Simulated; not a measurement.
# Screening in SnPHO3 (Cc), part 2 of 2

Wanted: ε∞ of SnPHO3 (Cc) from perturbation theory, a sum over states and the RPA step of G0W0, with cost.

Linear response on PBE, plane waves, PAW. Known limits of the many-body steps: not at the basis limit; no spin-orbit coupling; coarse k mesh.

So far. Step 2 (Response to a homogeneous field): One over ε∞ averages 0.28, near the quarter of exact exchange in PBE0. Step 3 (Independent-particle spectrum): The sum gives ε∞ = 3.94, 3.95 and 3.85 without local fields.

### 3. Independent-particle spectrum (continued)

Level of this step: independent-particle optics on PBE, plane waves, PAW; PAW set soft_1.

The loss function has structure finer than the step of the table below, so its rows give means over 2.5 eV, whole bins alone (the curve runs from 0 to 25 eV). Peaks (eV: height): xx 20.80: 1.36; yy 21.90: 1.20, 24.40: 0.871; zz 11.80: 0.600, 20.70: 1.36.

Independent particles, no local fields, Gaussian width 0.2 eV. Loss function against photon energy; means over each step:

| photon energy (eV) | xx | yy | zz |
| --- | --- | --- | --- |
| 2.5 | 2.2e-6 | 3.9e-4 | 1.2e-5 |
| 5.0 | 0.0785 | 0.116 | 0.0988 |
| 7.5 | 0.273 | 0.243 | 0.253 |
| 10.0 | 0.300 | 0.325 | 0.315 |
| 12.5 | 0.478 | 0.483 | 0.456 |
| 15.0 | 0.557 | 0.559 | 0.523 |
| 17.5 | 0.880 | 0.902 | 0.865 |
| 20.0 | 1.29 | 1.13 | 1.26 |
| 22.5 | 1.01 | 1.01 | 1.03 |

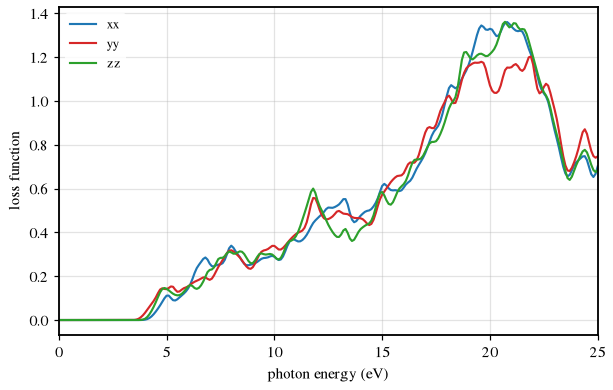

Loss function against photon energy.

### 4. RPA screening from the G0W0 run

G0W0 replaces the xc potential by the self-energy, built once from these orbitals. Only a window of levels is corrected, while the sums run over the empty bands that the input names. This step takes PAW set soft_1 files.

This step: G0W0 on PBE, plane waves, PAW; PAW set soft_1.

input.yaml

```yaml
crystal:
  lattice:
    - [3.53785, -6.1734, 0.0]
    - [3.53785, 6.1734, 0.0]
    - [-2.4064519505, 0.0, 4.0161146174]
  atoms:
    - { symbol: Sn, position: [0.0346348397, 0.7576168482, 0.9413116492] }
    - { symbol: Sn, position: [0.7576168482, 0.0346348397, 0.4413116492] }
    - { symbol: H, position: [0.4125363365, 0.3019608886, 0.896928282] }
    - { symbol: H, position: [0.3019608886, 0.4125363365, 0.396928282] }
    - { symbol: P, position: [0.6386177545, 0.3656956079, 0.108934328] }
    - { symbol: P, position: [0.3656956079, 0.6386177545, 0.608934328] }
    - { symbol: O, position: [0.762687513, 0.6070401173, 0.4190579079] }
    - { symbol: O, position: [0.6070401173, 0.762687513, 0.9190579079] }
    - { symbol: O, position: [0.5656347291, 0.1431609431, 0.173991049] }
    - { symbol: O, position: [0.1431609431, 0.5656347291, 0.673991049] }
    - { symbol: O, position: [0.7922713772, 0.3988630448, 0.916646784] }
    - { symbol: O, position: [0.3988630448, 0.7922713772, 0.416646784] }
kpoints:
  mp_grid: { grid: [2, 2, 4] }
hamiltonian:
  xc: pbe
  pseudopotentials: { kind: paw, paw: { folder: soft_1 } }
scf:
  occupations: { method: fixed }
gw:
  n_empty_bands: 806
  ecut_chi: 160.0
  qp_bands: [v4, c4]
  qp_kpoints: band_edges
  screening: { model: contour_deformation }
```

Command:

```sh
> dft run input.yaml --threads 2 --pin off --max-ram 92160MiB --backend cuda --events-out ev --progress --plain --runs-dir out --devices 1 --max-vram 13GiB
```

Numbers of over 12 decimals in the logs are rounded to 6 here.

The program printed:

```text
GPUs: using 1 of 1 available (devices: 1).
[...]
GPU FFT provider: cuFFT
GPU libraries: cuBLAS 13.8.2, cuFFT 12.4.0, cuSOLVER 12.3.4
Crystal: 12 atoms, lattice volume = 175.428 Å³
Basis set: ecut = 420 eV, 3423 PW (Γ)
Bands: 50, of which v1, the nominal top of the filled ones, is band 38 counted from 1 (37 counted from 0)
Symmetry: 2 space group operations
[...]
k-points: 9 of 16 (time reversal used)
[...]
0    42      9.8452    -8.6485    -3.8896   -13.3347  0.8047    10.6501    10.6417  root
[...]
8    39      8.2024    -7.5587    -3.4241   -11.5546  0.8196     8.7776     8.7742  root
     8    40      8.2024    -7.5587    -3.4241   -11.5546  0.8196     8.7776     8.7742  root
     8    41      9.5552    -8.3409    -3.8496   -12.9724  0.8103    10.3448    10.3371  root
     8    42      9.5552    -8.3409    -3.8496   -12.9724  0.8103    10.3448    10.3371  root
[key lines of the parts left out:]
SCF converged after 11 iterations
Free energy (F): -16999.564067 eV
Fermi energy:    4.551416 eV
```

Wall time 31 s (1 × NVIDIA H100 80GB HBM3 (shared by 6 runs) with 2 threads of AMD EPYC 7R13 (Zen 3), shared host); peak memory 2.3 GiB.

This step gave:

```
bands summed                                 : 844
RPA ε∞ on this mesh (eigenvalues)            : 3.268, 3.390, 3.436
plane waves in the screening matrix          : 825
G0W0 gap on the mesh                         : 5.296 eV
k of the valence top                         : 0, 0, 0
k of the conduction bottom                   : 0, 0, -0.5
starting gap on the mesh                     : 3.596 eV
least direct G0W0 gap on the computed points : 5.549 eV
```

The gap on the mesh goes from 3.60 eV to 5.30 eV, a correction of +1.70 eV. Between the two edge states, bare exchange in place of the xc potential would open the gap by 6.96 eV, and correlation takes back 5.26 eV.

Mean over the mesh in bins of 0.25 1/Å. The static inverse dielectric function, diagonal by length of q+G:

| length of q+G (Å⁻¹) | static inverse dielectric function, diagonal |
| --- | --- |
| 0.52 | 0.352 |
| 1.01 | 0.459 |
| 1.51 | 0.581 |
| 1.99 | 0.683 |
| 2.26 | 0.734 |
| 2.75 | 0.807 |
| 3.24 | 0.860 |
| 3.75 | 0.897 |
| 4.25 | 0.923 |
| 4.74 | 0.943 |
| 4.99 | 0.951 |
| 5.49 | 0.965 |
| 5.99 | 0.975 |
| 6.43 | 0.982 |

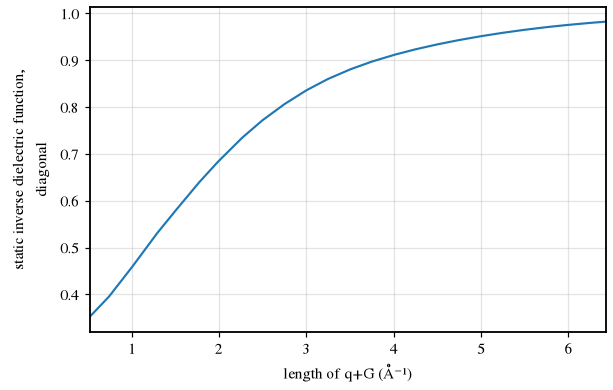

Static inverse dielectric function, diagonal, plotted against length of q+G.

### 5. The values together

Times are wall times on 1 × NVIDIA H100 80GB HBM3 (shared by 6 runs) with 2 threads of AMD EPYC 7R13 (Zen 3), shared host, good to a factor of about two.

| method | mesh | ε∞, low | middle | high | mean | time |
| --- | --- | --- | --- | --- | --- | --- |
| perturbation theory (local fields and xc kernel) | 4×4×6 (response on 96 points) | 3.47 | 3.59 | 3.65 | 3.57 | 98 s |
| sum over states (no local fields) | 4×4×6 | 3.85 | 3.94 | 3.95 | 3.91 | 76 s |
| RPA with local fields, on the GW mesh | 2×2×4 | 3.27 | 3.39 | 3.44 | 3.36 | 31 s |

### 6. Outcome

```json
{
  "perturbation theory (local fields and xc kernel)": "3.47, 3.59, 3.65",
  "sum over states (no local fields)": "3.85, 3.94, 3.95",
  "RPA with local fields, on the GW mesh": "3.27, 3.39, 3.44"
}
```

In words: Mean Born effective charge: Sn1 2.96, H3 -0.32, P5 3.24, O7 -1.95, O9 -1.99, O11 -1.94 e. Distinct peaks of the ε₂ (xx) stand at 4.8, 5.9 and 10.4 eV; the one at 5.9 eV is strongest. The loss function (xx) has its highest peak at 20.8 eV. The sum without local fields gives 3.91 in the mean against 3.57 by perturbation theory; local fields lower ε∞ and the xc kernel gives part of it back, though the sum also carries the error of its own mesh. The RPA values on the 2×2×4 mesh average 0.94 times those of perturbation theory (means 3.36 and 3.57). Without the xc kernel RPA should lie a little lower, as the mean does. PBE usually puts the gap too low, which tends to raise ε∞. Ions are clamped, so the lattice part of the static constant is not in these numbers.

[Paths, hosts, dates, memory and timing lines, banners, echoed tables and standing remarks are left out of the program output.]

[Logs are printed without paths, hosts, clocks, repeated set-up lines and the standing remarks that a program may print on its own settings, such as how far it seeks lower states.]

[Runs of the session that timed out or met a known fault of the program may be left out.]

[Cells called generated may have been cut or substituted from an entry of the Crystallography Open Database or the Materials Project.]

[Hosts, paths, dates, database ids (printed as entryN), source tags and the programs' standing remarks are cut or masked in the printed files.]
